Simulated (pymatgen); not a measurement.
# Cu₃Au seen with X-rays and with neutrons

Auricupride (Cu₃Au) in the cubic space group Pm3̄m, a = 3.740 Å. Both patterns were computed from this one structure by kinematic theory, for X-rays of 0.4959 Å and neutrons of 1.225 Å (nuclear scattering alone). The axis Q = 4π sin θ/λ doesn’t depend on the wavelength, so lines of the same planes stand at the same place.

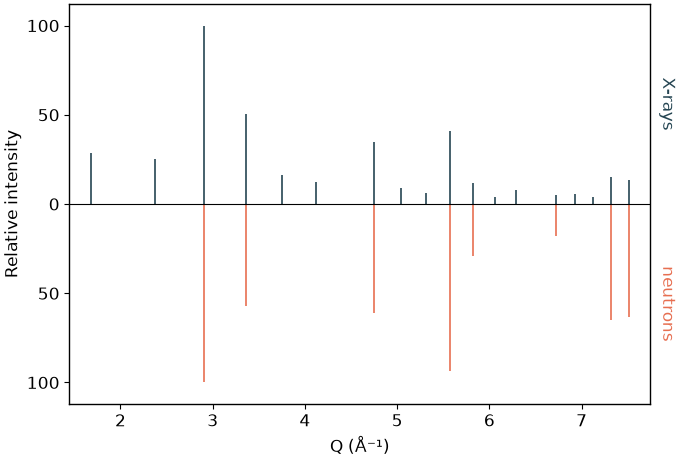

(111), at d = 2.159 Å, is the strongest line with both in the range shown. (311) goes from 41 % with X-rays to 93 % with neutrons. X-rays scatter from electrons, so Au with 79 of them outweighs Cu with 29, and the atoms' scattering falls off towards high Q. Neutrons scatter from nuclei, without such a fall-off, and with scattering lengths that have nothing to do with the number of electrons: 7.6 fm for Au and 7.7 fm for Cu. Both patterns are scaled to their strongest line in the range shown; lines under about 0.5 % are missing.

Run times and hardware (pymatgen, Cu3Au), all on 1 thread of Arm Neoverse V1, shared host:

| run | wall time |
| --- | --- |
| X-ray powder pattern | 1.6 s |
| neutron powder pattern | 1.8 s |
